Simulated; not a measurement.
The input:

```
crystal:
  lattice:
    - [3.2578677669, 0.0, 0.0]
    - [-1.6289338835, 2.8213962483, 0.0]
    - [0.0, 0.0, 25.650094732]
  atoms:
    - { symbol: Hf, position: [0.3333333333, 0.6666666667, 0.3313827917] }
    - { symbol: C, position: [0.6666666667, 0.3333333333, 0.3832351907] }
    - { symbol: Hf, position: [0.0, 0.0, 0.4350875897] }
    - { symbol: C, position: [0.3333333333, 0.6666666667, 0.4866137868] }
    - { symbol: Hf, position: [0.6666666667, 0.3333333333, 0.5385039574] }
    - { symbol: C, position: [0.0, 0.0, 0.5829937958] }
    - { symbol: Cu, position: [0.3333333333, 0.6666666667, 0.5907761074] }
basis:
  ecutwfc: 420
kpoints:
  mp_grid: { grid: [9, 9, 1] }
hamiltonian:
  xc: pbesol
scf:
  occupations: { method: gaussian, width: 0.1 }
output:
  forces: true
  stress: true
  eigenvalues: true
efield:
  axis: 3
  dipole_correction: true
```

What does the potential across the slab give for the work function?

The work function is 4.79 eV at the right face and 4.58 eV at the left. The vacuum levels differ by 0.21 eV, so the slab carries a dipole along its normal. The outermost atoms are 6.7 Å apart, which leaves 19.0 Å of vacuum in a cell 25.7 Å high.

The atoms aren't at rest in this cell (largest force 6.9 eV/Å), so the relaxed material can differ. Spin-orbit coupling is left out, which matters for Hf.

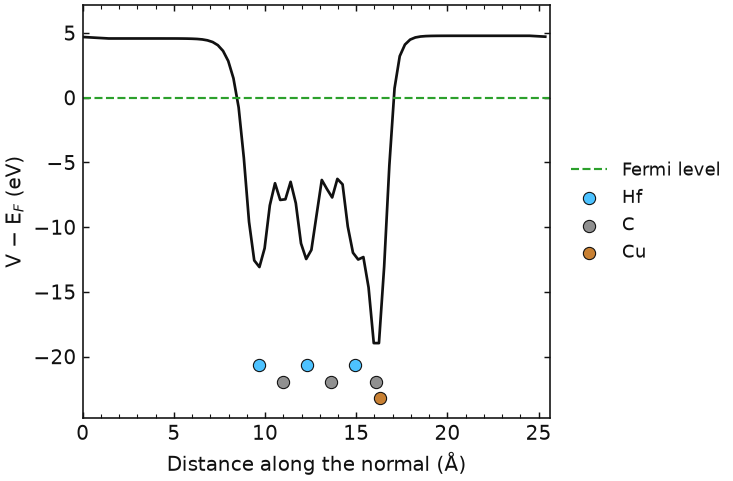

Plane-averaged electrostatic potential energy of an electron across the slab; circles at the bottom mark the heights of the atoms.

Cost: the PBEsol single point behind this (7 atoms in its input) needed 37 s on one thread (processor not recorded). The program was a development build.
